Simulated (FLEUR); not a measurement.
## E(M) of FeAgO2

Wanted: E(M) for FeAgO2, with its minima.

Program: FLEUR MaX-R8.1. Level of theory: PBE; all-electron FLAPW, Dirac cores, scalar-relativistic bands. Results are calculated unless marked as measured.

## (1) The structure

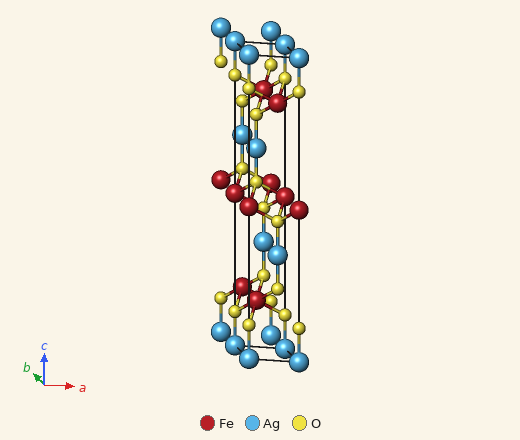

The cell as given, slightly off an axis (iron red, silver blue, oxygen yellow). 1×2×1 cells are drawn. This picture shows the conventional cell, with its axes. Some periodic images of atoms are drawn too.

As a file:

```
Fe Ag O
1.0
     1.51955    0.87731    6.19667
    -1.51955    0.87731    6.19667
     0.00000   -1.75463    6.19667
Fe Ag O
1 1 2
Direct
  0.50000 0.50000 0.50000
  0.00000 0.00000 0.00000
  0.11120 0.11120 0.11120
  0.88880 0.88880 0.88880
```

## (2) The free run

The free run tells which range of moments is worth scanning.

inpgen writes inp.xml from crystal.txt; cutoffs, mixing, functional, smearing and local orbitals are then set in the file. The k list default-1 (kpts.xml, not shown) is a Γ-centred 8×8×8 mesh; where the ranks do not divide the number of points, some are split in two of half the weight.

inp.xml

```
<?xml version="1.0" encoding="UTF-8" standalone="no"?>
<fleurInput fleurInputVersion="0.39">
   <comment>
      FeAgO2
   </comment>
   <calculationSetup>
      <cutoffs Kmax="4.4" Gmax="13.2" GmaxXC="13.2" numbands="0"/>
      <scfLoop itmax="90" minDistance="0.00002" maxIterBroyd="15" imix="Anderson" alpha="0.05" precondParam="0.0" spinf="2.0" sdNocoIR="T"/>
      <coreElectrons ctail="T" frcor="F" kcrel="0" coretail_lmax="0"/>
      <xcFunctional name="pbe" relativisticCorrections="F"/>
      <magnetism jspins="2"/>
      <soc l_soc="F" theta="0.0" phi="0.0" spav="F"/>
      <expertModes spex="0" secvar="F"/>
      <geometryOptimization l_f="F" forcealpha="1.0" forcemix="BFGS" epsdisp="0.00001" epsforce="0.00001"/>
      <ldaU l_linMix="F" mixParam="0.05" spinf="1.0"/>
   </calculationSetup>
   <cell>
      <bzIntegration valenceElectrons="45.0" mode="hist" fermiSmearingEnergy="0.00293995">
         <kPointListSelection listName="default-1"/>
         <xi:include xmlns:xi="http://www.w3.org/2001/XInclude" href="kpts.xml"> </xi:include>
      </bzIntegration>
      <xi:include xmlns:xi="http://www.w3.org/2001/XInclude" href="sym.xml"> </xi:include>
      <bulkLattice scale="1.0">
         <bravaisMatrix>
            <row-1>    2.8715333326170325     1.6578805425142364    11.7100028855009892</row-1>
            <row-2>   -2.8715333326170325     1.6578805425142364    11.7100028855009892</row-2>
            <row-3>    0.0000000000000000    -3.3157610851985480    11.7100028854820923</row-3>
         </bravaisMatrix>
      </bulkLattice>
   </cell>
   <atomSpecies>
      <species name="Iron (Fe) 4.001" element="Fe" atomicNumber="26">
         <mtSphere radius="2.4" gridPoints="793" logIncrement="0.015"/>
         <atomicCutoffs lmax="10" lnonsphr="8"/>
         <electronConfig flipSpins="F">
            <coreConfig>(1s1/2) (2s1/2) (2p1/2) (2p3/2)</coreConfig>
            <valenceConfig>(3s1/2) (3p1/2) (3p3/2) (4s1/2) (3d3/2) (3d5/2)</valenceConfig>
            <stateOccupation state="(3d3/2)" spinUp="2.0" spinDown="0.4"/>
            <stateOccupation state="(3d5/2)" spinUp="3.0" spinDown="0.6"/>
         </electronConfig>
         <energyParameters s="4" p="4" d="3" f="4"/>
         <lo type="SCLO" l="0" n="3" eDeriv="0"/>
         <lo type="SCLO" l="1" n="3" eDeriv="0"/>
      </species>
      <species name="Silver (Ag)" element="Ag" atomicNumber="47">
         <mtSphere radius="2.45" gridPoints="811" logIncrement="0.016"/>
         <atomicCutoffs lmax="10" lnonsphr="8"/>
         <electronConfig flipSpins="F">
            <coreConfig>(1s1/2) (2s1/2) (2p1/2) (2p3/2) (3s1/2) (3p1/2) (3p3/2) (4s1/2) (3d3/2) (3d5/2)</coreConfig>
            <valenceConfig>(4p1/2) (4p3/2) (5s1/2) (4d3/2) (4d5/2)</valenceConfig>
            <stateOccupation state="(5s1/2)" spinUp="0.500000" spinDown="0.500000"/>
         </electronConfig>
         <energyParameters s="5" p="5" d="4" f="4"/>
         <lo type="SCLO" l="1" n="4" eDeriv="0"/>
      </species>
      <species name="Oxygen (O)" element="O" atomicNumber="8">
         <mtSphere radius="1.35" gridPoints="447" logIncrement="0.023"/>
         <atomicCutoffs lmax="6" lnonsphr="4"/>
         <electronConfig flipSpins="F">
            <coreConfig>(1s1/2)</coreConfig>
            <valenceConfig>(2s1/2) (2p1/2) (2p3/2)</valenceConfig>
            <stateOccupation state="(2p1/2)" spinUp="0.666667" spinDown="0.666667"/>
            <stateOccupation state="(2p3/2)" spinUp="1.333333" spinDown="1.333333"/>
         </electronConfig>
         <energyParameters s="2" p="2" d="3" f="4"/>
      </species>
   </atomSpecies>
   <atomGroups>
      <atomGroup species="Iron (Fe) 4.001">
         <relPos label="                   1">1.000/2.000 1.000/2.000 1.000/2.000</relPos>
         <force calculate="T" relaxXYZ="TTT"/>
      </atomGroup>
      <atomGroup species="Silver (Ag)">
         <relPos label="                   2">.0000000000 .0000000000 .0000000000</relPos>
         <force calculate="T" relaxXYZ="TTT"/>
      </atomGroup>
      <atomGroup species="Oxygen (O)">
         <relPos label="                   3">.1112000000 .1112000000 .1112000000</relPos>
         <relPos label="                   4">-.1112000000 -.1112000000 -.1112000000</relPos>
         <force calculate="T" relaxXYZ="TTT"/>
      </atomGroup>
   </atomGroups>
   <output dos="F" band="F" slice="F">
      <bandDOS minEnergy="-.5*Htr" maxEnergy="0.5*Htr" sigma="0.015" storeEVData="T"/>
      <plotting iplot="0" polar="F">
         <plot TwoD="T" vec1="  1.0  0.0  0.0" vec2="  0.0  1.0  0.0" vec3="  0.0  0.0  1.0" zero="  0.0  0.0  0.0" file="plot"/>
      </plotting>
      <moessbauerParams electricFieldGradient="F" isomerShift="F" coreHyperfine="F" valenceHyperfine="F"/>
   </output>
</fleurInput>
```

crystal.txt

```
FeAgO2
&input film=F cartesian=F /
1.51954999999  0.87731260151  6.19666666670
-1.51954999999  0.87731260151  6.19666666670
0.00000000000  -1.75462520311  6.19666666669
1.8897261246
1.0 1.0 1.0

4
26 0.50000000000  0.50000000000  0.50000000000 : 4.001
47 0.00000000000  0.00000000000  0.00000000000
8 0.11120000000  0.11120000000  0.11120000000
8 0.88880000000  0.88880000000  0.88880000000

&kpt div1=8 div2=8 div3=8 gamma=T /
```

Command:

```
$ OMP_NUM_THREADS=1 inpgen -f crystal.txt > inpgen.log  # inp.xml is then edited as shown
$ OMP_NUM_THREADS=1 mpirun -n 4 fleur_MPI > fleur.log
```

Log:

```text
Welcome to FLEUR        (www.flapw.de)
      MaX-Release 8.1          (www.max-centre.eu)

 ========== k-point set info ==========
 Selected k-point list: default-1
 k-point list type: mesh
 0 x 0 x 0
 Number of k points: 68

 ------------Calculation Setup---------------------------
 Number of MPI-tasks      :            4
 Number of PE/node        :            4
 Number of OMP-threads    :            1
 k-points in parallel     :            4
 pe's per k-point         :            1
 No of k-point loops      :           17
 Eigenvalue solver        :       lapack
 Number of basis functions:          513
 Approximate size of matrices (H+S) per k-point:         0.004 GB
 --------------------------------------------------------
 Iteration:     1   Distance:      29.99367160 me/bohr^3
 Iteration:     2   Distance:      23.11285288 me/bohr^3
 Iteration:     3   Distance:      19.96549756 me/bohr^3
 Iteration:     4   Distance:      10.73664761 me/bohr^3
 Iteration:     5   Distance:       9.17347486 me/bohr^3
 Iteration:     6   Distance:       7.90713814 me/bohr^3
 Iteration:     7   Distance:       5.80363478 me/bohr^3
 Iteration:     8   Distance:       2.09104364 me/bohr^3
 Iteration:     9   Distance:       1.57874432 me/bohr^3
 Iteration:    10   Distance:       0.90330760 me/bohr^3
[... 16 iterations left out ...]
 Iteration:    27   Distance:       0.00199742 me/bohr^3
 Iteration:    28   Distance:       0.00098771 me/bohr^3
 Iteration:    29   Distance:       0.00033704 me/bohr^3
 Iteration:    30   Distance:       0.00028582 me/bohr^3
 Iteration:    31   Distance:       0.00016156 me/bohr^3
 Iteration:    32   Distance:       0.00006333 me/bohr^3
 Iteration:    33   Distance:       0.00002271 me/bohr^3
 Iteration:    34   Distance:       0.00002697 me/bohr^3
 Iteration:    35   Distance:       0.00002125 me/bohr^3
 Iteration:    36   Distance:       0.00000896 me/bohr^3

 ********************************************************************
 Run finished successfully
 Stop message:
   all done
 ********************************************************************

--- out.xml (last complete iteration) ---
<iteration numberForCurrentRun="   36" overallNumber="   36">
         [... left out ...]
         <bandgap value="0.0020538001" units="eV"/>
         <sumValenceSingleParticleEnergies value="-25.2678896473" units="Htr"/>
         <FermiEnergy value="0.2670122581" units="Htr"/>
         <valenceDensity>
            <mtCharges spin="1">
               <mtCharge atomType="1" total="9.3751027" s="1.1876583" p="3.2484926" d="4.8526262" f="0.0599979"/>
               <mtCharge atomType="2" total="7.8546126" s="0.1813072" p="3.1087482" d="4.5321611" f="0.0228180"/>
               <mtCharge atomType="3" total="2.2519301" s="0.6841173" p="1.5636762" d="0.0035981" f="0.0004577"/>
            </mtCharges>
            <mtCharges spin="2">
               <mtCharge atomType="1" total="5.5312581" s="1.1624647" p="3.2236821" d="1.0656939" f="0.0562290"/>
               <mtCharge atomType="2" total="7.7842778" s="0.1610964" p="3.0962595" d="4.4975692" f="0.0207675"/>
               <mtCharge atomType="3" total="2.0296369" s="0.6638870" p="1.3630774" d="0.0024018" f="0.0002281"/>
            </mtCharges>
            <spinDependentCharge spin="1" total="24.7666773" interstitial="3.0331017" mtSpheres="21.7335756"/>
            <spinDependentCharge spin="2" total="20.2333227" interstitial="2.8585130" mtSpheres="17.3748097"/>
            <totalCharge value="45.0000000000"/>
         </valenceDensity>
         [... left out ...]
         <allElectronCharges>
            <spinDependentCharge spin="1" total="46.7666773" interstitial="3.0335544" mtSpheres="43.7331229"/>
            <spinDependentCharge spin="2" total="42.2333227" interstitial="2.8589651" mtSpheres="39.3743576"/>
            <totalCharge value="88.9999999831"/>
         </allElectronCharges>
         <magneticMomentsInMTSpheres units="muBohr">
            <globalMagMoment atomType="1" vec="0.00000   0.00000   3.84384"/>
            <localMagMoment atomType="1" vec="0.00000   0.00000   3.84384"/>
            <globalMagMoment atomType="2" vec="0.00000   0.00000   0.07033"/>
            <localMagMoment atomType="2" vec="0.00000   0.00000   0.07033"/>
            <globalMagMoment atomType="3" vec="0.00000   0.00000   0.22229"/>
            <localMagMoment atomType="3" vec="0.00000   0.00000   0.22229"/>
         </magneticMomentsInMTSpheres>
         <moessbauerParams unitsHFF="kG" unitsIS="e/bohr^3" unitsEFG="Htr/bohr^2">
         </moessbauerParams>
         <totalEnergy value="    -6740.5645624850" units="Htr">
            <sumOfEigenvalues value="    -3994.9920402437">
               <coreElectrons value="-3969.7241505963"/>
               <valenceElectrons value="-25.2678896473"/>
            </sumOfEigenvalues>
            <densityCoulombPotentialIntegral value="-10709.7099470010"/>
            <densityEffectivePotentialIntegral value="-10999.2727462424"/>
            <chargeDenXCDenIntegral value="-222.4835220688"/>
            <FockExchangeEnergyValence value="0.0000000000"/>
            <FockExchangeEnergyCore value="0.0000000000"/>
            <atomTypeDependentContributions atomType="1">
               <electronNucleiInteractionDifferentMTs value="1519.5048231386"/>
               <MadelungTerm value="-9.1751890494"/>
            </atomTypeDependentContributions>
            <atomTypeDependentContributions atomType="2">
               <electronNucleiInteractionDifferentMTs value="6436.9559590193"/>
               <MadelungTerm value="-19.5554197985"/>
            </atomTypeDependentContributions>
            <atomTypeDependentContributions atomType="3">
               <electronNucleiInteractionDifferentMTs value="171.3466163625"/>
               <MadelungTerm value="-10.9687655460"/>
            </atomTypeDependentContributions>
            <tkbTimesEntropy value="0.0023813926"/>
            <freeEnergy value="-6740.5669438776"/>
            <extrapolationTo0K value="-6740.5657531813"/>
         </totalEnergy>
         <densityConvergence units="me/bohr^3">
            <chargeDensity spin="1" distance="0.0000046396"/>
            <chargeDensity spin="2" distance="0.0000062545"/>
            <overallChargeDensity distance="0.0000063993"/>
            <spinDensity distance="0.0000089631"/>
         </densityConvergence>
      </iteration>
```

Elapsed: 3.3 min, on 4 MPI ranks of Arm Neoverse V1, shared host; peak memory 0.35 GiB; 13 min of CPU time.

Spin moment in the muffin-tin sphere by atom:

```csv
atom,spin moment in the muffin-tin sphere (μB)
Fe1,3.84
Ag2,0.07
O3,0.22
O4,0.22
```

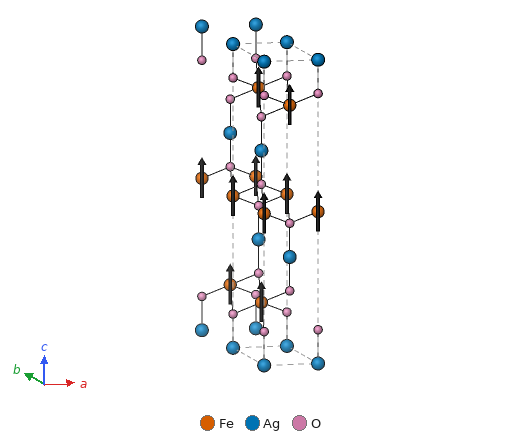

Spin moment in the muffin-tin sphere as arrows, the longest 3.84 μB. Up and down stand for the sign. Arrows give size and sign along the axis of quantisation, drawn up and down the page. 1×2×1 conventional cells are drawn. Some periodic images of atoms are drawn too.

This step gave:

```
free energy                                                       : -183420.1706 eV
program's band gap on this mesh (in a metal only a level spacing) : 0.002054 eV
magnetization                                                     : 4.533 μB
final state                                                       : ferromagnetic
```

After 36 cycles the largest moment stands at 3.84 μB.

## (3) No spin polarisation

Edit inp.xml of step 2 so:

```diff
@@ -10,3 +10,3 @@
       <xcFunctional name="pbe" relativisticCorrections="F"/>
-      <magnetism jspins="2"/>
+      <magnetism jspins="1"/>
       <soc l_soc="F" theta="0.0" phi="0.0" spav="F"/>
@@ -31,3 +31,3 @@
    <atomSpecies>
-      <species name="Iron (Fe) 4.001" element="Fe" atomicNumber="26">
+      <species name="Iron (Fe)" element="Fe" atomicNumber="26">
          <mtSphere radius="2.4" gridPoints="793" logIncrement="0.015"/>
@@ -37,4 +37,4 @@
             <valenceConfig>(3s1/2) (3p1/2) (3p3/2) (4s1/2) (3d3/2) (3d5/2)</valenceConfig>
-            <stateOccupation state="(3d3/2)" spinUp="2.0" spinDown="0.4"/>
-            <stateOccupation state="(3d5/2)" spinUp="3.0" spinDown="0.6"/>
+            <stateOccupation state="(3d3/2)" spinUp="1.200000" spinDown="1.200000"/>
+            <stateOccupation state="(3d5/2)" spinUp="1.800000" spinDown="1.800000"/>
          </electronConfig>
@@ -68,3 +68,3 @@
    <atomGroups>
-      <atomGroup species="Iron (Fe) 4.001">
+      <atomGroup species="Iron (Fe)">
          <relPos label="                   1">1.000/2.000 1.000/2.000 1.000/2.000</relPos>
```

Edit crystal.txt of step 2 so:

```diff
@@ -9,3 +9,3 @@
 4
-26 0.50000000000  0.50000000000  0.50000000000 : 4.001
+26 0.50000000000  0.50000000000  0.50000000000
 47 0.00000000000  0.00000000000  0.00000000000
```

Log:

```text
[banner, memory and clock lines left out]
Welcome to FLEUR        (www.flapw.de)
      MaX-Release 8.1          (www.max-centre.eu)

 ========== k-point set info ==========
 Selected k-point list: default-1
 k-point list type: mesh
 0 x 0 x 0
 Number of k points: 68

 [... set-up left out ...]
 Iteration:     1   Distance:      53.44669038 me/bohr^3
 Iteration:     2   Distance:      35.06485002 me/bohr^3
 Iteration:     3   Distance:      30.91806164 me/bohr^3
 Iteration:     4   Distance:      23.89464007 me/bohr^3
 Iteration:     5   Distance:      18.62961952 me/bohr^3
 Iteration:     6   Distance:      15.63539398 me/bohr^3
 Iteration:     7   Distance:       8.16094070 me/bohr^3
 Iteration:     8   Distance:       5.62293289 me/bohr^3
[... lines left out ...]
 Iteration:    22   Distance:       0.00123929 me/bohr^3
 Iteration:    23   Distance:       0.00092225 me/bohr^3
 Iteration:    24   Distance:       0.00039854 me/bohr^3
 Iteration:    25   Distance:       0.00003519 me/bohr^3
 Iteration:    26   Distance:       0.00002326 me/bohr^3
 Iteration:    27   Distance:       0.00001293 me/bohr^3

 ********************************************************************
 Run finished successfully
 Stop message:
   all done
 ********************************************************************

--- out.xml (last complete iteration) ---
<iteration numberForCurrentRun="   27" overallNumber="   27">
         [... left out ...]
         <bandgap value="0.0007375646" units="eV"/>
         <sumValenceSingleParticleEnergies value="-24.9687354083" units="Htr"/>
         <FermiEnergy value="0.2544447224" units="Htr"/>
         [... left out ...]
         <totalEnergy value="    -6740.5496772187" units="Htr">
            <sumOfEigenvalues value="    -3994.9423635545">
               <coreElectrons value="-3969.9736281462"/>
               <valenceElectrons value="-24.9687354083"/>
            </sumOfEigenvalues>
         [... left out ...]
            <freeEnergy value="-6740.5548760935"/>
            <extrapolationTo0K value="-6740.5522766561"/>
         </totalEnergy>
         <densityConvergence units="me/bohr^3">
            <chargeDensity spin="1" distance="0.0000129274"/>
         </densityConvergence>
      </iteration>
```

Run time: 83 s. Hardware: 4 MPI ranks; peak memory 0.28 GiB; 5.5 min of CPU time.

Read from the output:

```yaml
free_energy: -183419.8422 eV
program_s_band_gap_on_this_mesh_in_a_metal_only_a_level_spacing: 7.38e-4 eV
final_state: non-magnetic (no spin polarisation)
```

Its energy lies +328.4 meV a cell from the free run's.

(Continued in part 2 of 2.)

[Logs and program files are shortened in this print: banners, set-up blocks, solver, clock and traceback lines can be left out without a mark of their own.]

[Logs are printed without paths, hosts, clocks, repeated set-up lines and the standing remarks that a program may print on its own settings, such as how far it seeks lower states.]

[Hosts, paths, dates, database ids (printed as entryN), source tags and the programs' standing remarks are cut or masked in the printed files.]

[Where a cell is said to come from a database of computed structures, the database is the Materials Project.]
